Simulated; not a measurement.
# H_i in MgH₂: formation energy and charge states

An H interstitial, placed in a void with 5 neighbours (H_i) in MgH₂ (P4₂/mnm), in a supercell of 72 atoms, by PBEsol. Zero on the horizontal axis is the valence edge.

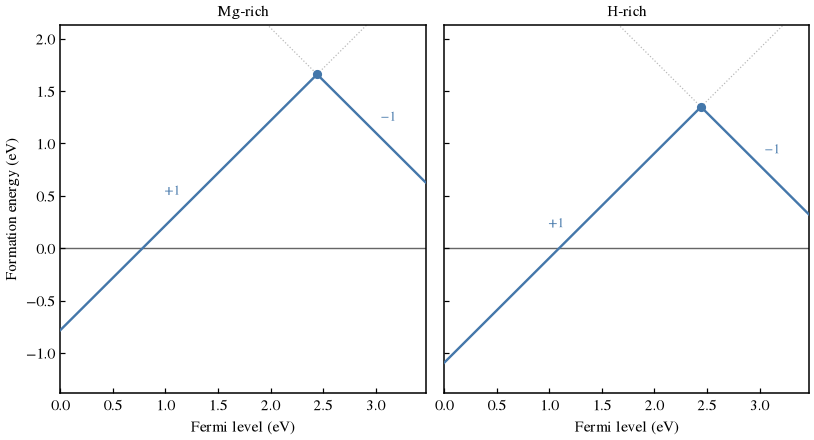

From the valence edge to the conduction edge the lowest charge state goes +1 → −1. The transition level is ε(+1/−1) = 2.44 eV above the valence edge. 0 is never the lowest state: the defect goes from +1 straight to −1, which is called negative-U behaviour. Going from Mg-rich to H-rich conditions lowers all formation energies by 0.31 eV and leaves the transition levels where they are. Dotted lines continue the other charge states. Under Mg-rich and H-rich conditions the energy falls below zero for some positions of the Fermi level, where the crystal would take up the defect by itself. Each limit is set by that element alone; where another compound of these elements is stable, the true range is narrower. Charge states from +1 to −1 were run. Only this site was run; in some charge states another one may be lower. The corrections for finite cell size reach 0.23 eV. PBEsol gives a gap of 3.47 eV, probably less than the measured one, and it can misplace deep levels by an eV or more.

Values given without a source come from calculations.

Wall times in the study that this comes from, which may hold more runs than are used here, all on 4 threads of Arm Neoverse V2, shared host:

| run | level | formula | atoms | charge | k-mesh | cutoff | runs | wall time |
| --- | --- | --- | --- | --- | --- | --- | --- | --- |
| relaxation of atoms | PBEsol | Mg24H49 | 73 | -1 | 1×1×1 | 420 eV | 1 | 36 s |
| relaxation of atoms | PBEsol, spin-polarised | Mg24H49 | 73 | 0 | 1×1×1 | 420 eV | 1 | 72 s |
| relaxation of atoms | PBEsol | Mg24H49 | 73 | +1 | 1×1×1 | 420 eV | 1 | 51 s |
| relaxation of atoms | PBEsol | MgH2 | 18 | 0 | 2×2×1 | 420 eV | 1 | 1 s |
| SCF and bands | PBEsol | MgH2 | 6 | 0 | 6×6×9 | 420 eV | 2 | 2.6 s each |
| SCF, from a saved state | PBEsol | Mg24H49 | 73 | -1 | 2×2×2 | 420 eV | 1 | 41 s |
| SCF, from a saved state | PBEsol, spin-polarised | Mg24H49 | 73 | 0 | 2×2×2 | 420 eV | 2 | 66 to 71 s each |
| SCF and fields at the nuclei, from a saved state | PBEsol, spin-polarised | Mg24H49 | 73 | 0 | 2×2×2 | 420 eV | 1 | 95 s |
| SCF, from a saved state | PBEsol | Mg24H49 | 73 | +1 | 2×2×2 | 420 eV | 1 | 38 s |
| SCF | PBEsol | MgH2 | 18 | 0 | 4×4×2 | 420 eV | 1 | 0.75 s |
| place-levels (post-processing) | PBEsol | Mg24H49 | 73 | 0 | – | – | 1 | 0.31 s |

Each time is that of one step. Some steps read the files of earlier runs, which need not all be listed here.
